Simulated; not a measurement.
# Charge states of C_N in GaN

C on an N site (C_N) in GaN (P6₃mc), in a supercell of 128 atoms. The energies are PBEsol results of an electronic-structure code. Formation energies are given with chemical potentials of the pure elements. For N that is the N-rich limit. Other conditions shift all charge states alike, by an amount that depends on the compounds of C too. The solid line is the lowest formation energy, dotted lines continue each charge state, and the slope is the charge.

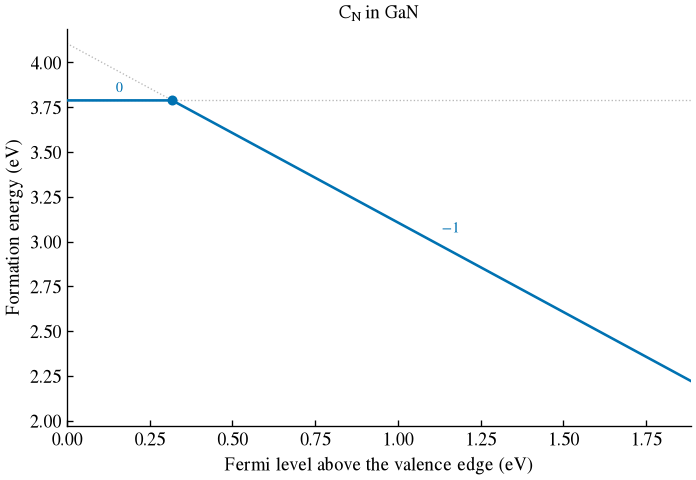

From the valence edge to the conduction edge the lowest charge state goes 0 → −1. The transition level is ε(0/−1) = 0.32 eV, counted from the valence edge.

Charge states from +1 to −1 were run. In charge state +1 carriers would sit in a band of the host, so it is left out. Charged states carry corrections for the periodic images and the potential's zero, of up to 0.17 eV. The gap of 1.89 eV is that of PBEsol, which is as a rule too small; with a hybrid functional levels can move by several tenths of an eV too. The chemical potential of C is that of the pure element; where a compound with the host's elements holds it more firmly, the true limit is lower, which raises all these energies alike and leaves the levels alone.

Values given without a source come from calculations.

Measured cost of this study's runs, whether or not they are used above, on shared hosts:

| run | level | formula | atoms | charge | k-mesh | cutoff | hardware | wall time |
| --- | --- | --- | --- | --- | --- | --- | --- | --- |
| relaxation of atoms | PBEsol | Ga64CN63 | 128 | -1 | 1×1×1 | 420 eV | 1 × NVIDIA H100 80GB HBM3 with 10 threads of AMD EPYC 7R13 (Zen 3) | 9.3 s |
| relaxation of atoms | PBEsol, spin-polarised | Ga64CN63 | 128 | 0 | 1×1×1 | 420 eV | 1 × NVIDIA H100 80GB HBM3 with 10 threads of AMD EPYC 7R13 (Zen 3) | 18 s |
| relaxation of atoms | PBEsol | Ga64CN63 | 128 | +1 | 1×1×1 | 420 eV | 1 × NVIDIA H100 80GB HBM3 with 10 threads of AMD EPYC 7R13 (Zen 3) | 15 s |
| relaxation of atoms | PBEsol, spin-polarised | Ga64CN63 | 128 | +1 | 1×1×1 | 420 eV | 1 × NVIDIA H100 80GB HBM3 with 10 threads of AMD EPYC 7R13 (Zen 3) | 16 s |
| relaxation of atoms | PBEsol | GaN | 16 | 0 | 2×2×2 | 420 eV | 10 threads of AMD EPYC 7R13 (Zen 3) | 1.6 s |
| SCF, from a saved state | PBEsol | Ga64CN63 | 128 | -1 | 2×2×2 | 420 eV | 1 × NVIDIA H100 80GB HBM3 with 10 threads of AMD EPYC 7R13 (Zen 3) | 14 s |
| SCF and fields at the nuclei, from a saved state | PBEsol, spin-polarised | Ga64CN63 | 128 | 0 | 2×2×2 | 420 eV | 1 × NVIDIA H100 80GB HBM3 with 10 threads of AMD EPYC 7R13 (Zen 3) | 32 s |
| SCF, from a saved state | PBEsol | Ga64CN63 | 128 | +1 | 2×2×2 | 420 eV | 1 × NVIDIA H100 80GB HBM3 with 10 threads of AMD EPYC 7R13 (Zen 3) | 14 s |
| SCF and fields at the nuclei, from a saved state | PBEsol, spin-polarised | Ga64CN63 | 128 | +1 | 2×2×2 | 420 eV | 1 × NVIDIA H100 80GB HBM3 with 10 threads of AMD EPYC 7R13 (Zen 3) | 33 s |
| SCF and bands | PBEsol | GaN | 16 | 0 | 4×4×4 | 420 eV | 10 threads of AMD EPYC 7R13 (Zen 3) | 15 s |
| place-levels (post-processing) | PBEsol | Ga64CN63 | 128 | 0 | – | – | 10 threads of AMD EPYC 7R13 (Zen 3) | 0.3 s |

Each time is that of one step. Some steps read the files of earlier runs, which need not all be listed here.
